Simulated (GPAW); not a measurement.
# What local fields do to GaP

GaP in the cubic space group F4̄3m, a = 5.451 Å. The run used PBE in GPAW, with local fields in the random-phase approximation (RPA), on a mesh of 11 × 11 × 11 k-points, with Lorentzian lines of 0.24 eV full width, widened afterwards by a Gaussian of 0.44 eV to dampen the ripples of the k-mesh.

The dashed curve comes from the same bands and matrix elements, but takes the inner field as uniform.

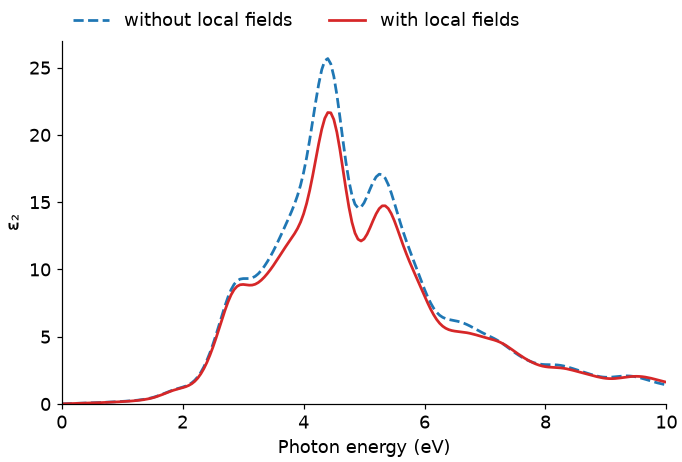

Local fields take the electrons' dielectric constant ε∞ from 10.66 to 9.73, a change of −8.7 %. Over the range shown they shrink the area under ε₂ by 11 %. The tallest peak of ε₂ stays near 4.4 eV while its height goes from 25.7 to 21.7.

Small bumps, above all near the onset, can be left over from the k-mesh. Excitons are missing, so measured absorption is stronger near its onset. The smallest gap of all, 1.63 eV on the mesh, is indirect; the weak absorption that sets in there needs phonons and is missing here. PBE as a rule gives too small gaps, so direct absorption probably starts at a higher energy in the real crystal.

Values given without a source come from calculations.

Wall times in the study that this comes from, which may hold more runs than are used here (GPAW, PBE, GaP, 2 atoms, cutoff 550 eV), all on 1 thread of Arm Neoverse V1, shared host:

| run | k-mesh | local-field cutoff | wall time |
| --- | --- | --- | --- |
| SCF | 8×8×8 | – | 6.5 s |
| states at fixed density | 11×11×11 | – | 40 s |
| dielectric function | 11×11×11 | 50 eV | 5.3 s |

Each time is that of one step. Some steps read the files of earlier runs, which need not all be listed here.
